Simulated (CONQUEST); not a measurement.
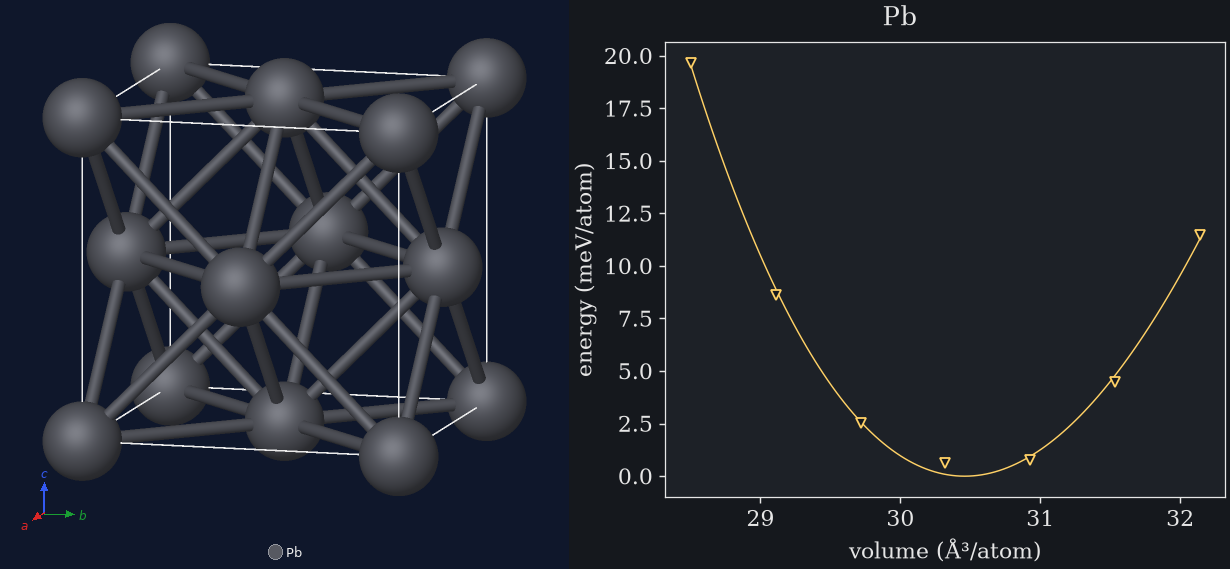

The figure shows the energy against volume for Pb, space group Fm-3m (No. 225). The conventional cell is drawn beside the plot.

The given structure:
```xyz
2
Lattice="3.5002 0.0000 0.0000 0.0000 3.5002 0.0000 0.0000 0.0000 4.9500" Properties=species:S:1:pos:R:3 pbc="T T T"
Pb    0.0000    0.0000    0.0000
Pb    1.7501    1.7501    2.4750
```

Method: DFT in numerical atomic orbitals with pseudopotentials, no spin polarisation; energies at scaled volumes of the given cell, shape and fractions fixed, counted from the fit's minimum, third-order Birch-Murnaghan fit (CONQUEST 1.3). Level: PBEsol.

- k mesh: 8×8×6
- occupations: Fermi–Dirac
- smearing width: 0.05 eV
- potentials: PseudoDojo NC PBEsol
- program settings: basis DZP, grid points 36,36,48

From this curve and the settings, what does the calculation give for the pressure at the same points?

The pressure falls from 3.69 GPa at volume 28.50 Å³/atom to −2.23 GPa at 32.14 Å³/atom, and changes sign near 30.47 Å³/atom.

| volume (Å³/atom) | pressure (GPa) |
| --- | --- |
| 28.50 | 3.69 |
| 29.11 | 2.16 |
| 29.72 | 0.94 |
| 30.32 | 0.16 |
| 30.93 | −0.51 |
| 31.54 | −1.35 |
| 32.14 | −2.23 |

Caveats: spin-orbit coupling left out, heavy elements.

Time and hardware: a run of the PBEsol equation of state behind this took 3.6 min of wall time on one thread of Intel Xeon Platinum 8488C (Sapphire Rapids). The host was shared with other jobs.
